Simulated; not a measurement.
# Mode Grüneisen parameters of ZnS

ZnS in the cubic space group F4̄3m, with a = 5.297 Å. Phonons computed with LDA from force constants that density-functional perturbation theory gave on 4 × 4 × 4 wavevectors.

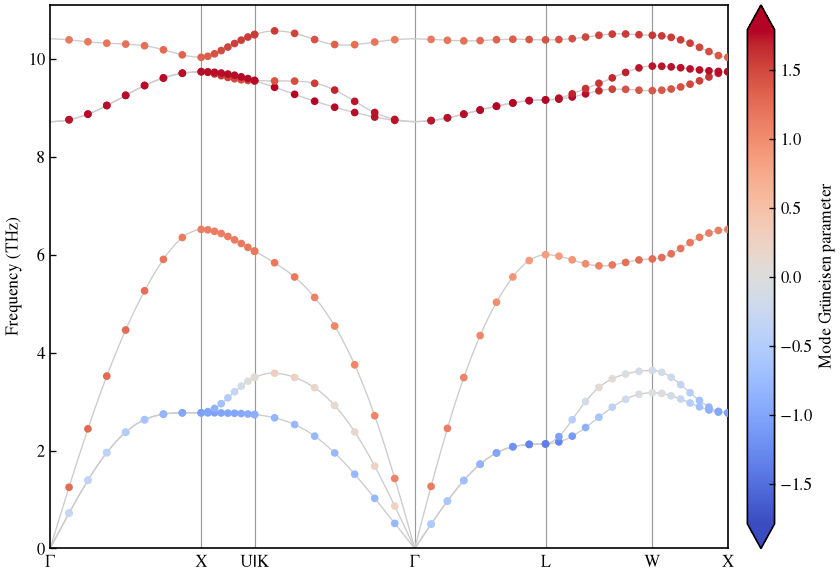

The Grüneisen parameter of a mode, −d ln ω / d ln V, tells how its frequency responds to a change of volume; here it comes from phonons at 98.5 and 101.5 % of the volume. Apart from Γ itself it runs on this path from −1.37 (at L, 2.13 THz) to 1.79 (between K and Γ, about 25 % of the way from K, 9.27 THz). 29 % of the points are negative: these modes stiffen as the crystal expands, and where they dominate, at low temperature, they can make it contract on heating.

Run time: 2 min on 8 threads of Arm Neoverse V1, shared host (DFPT phonons, LDA, ZnS, 2 atoms, k-mesh 12×12×12, cutoff 420 eV, q-mesh 4×4×4).
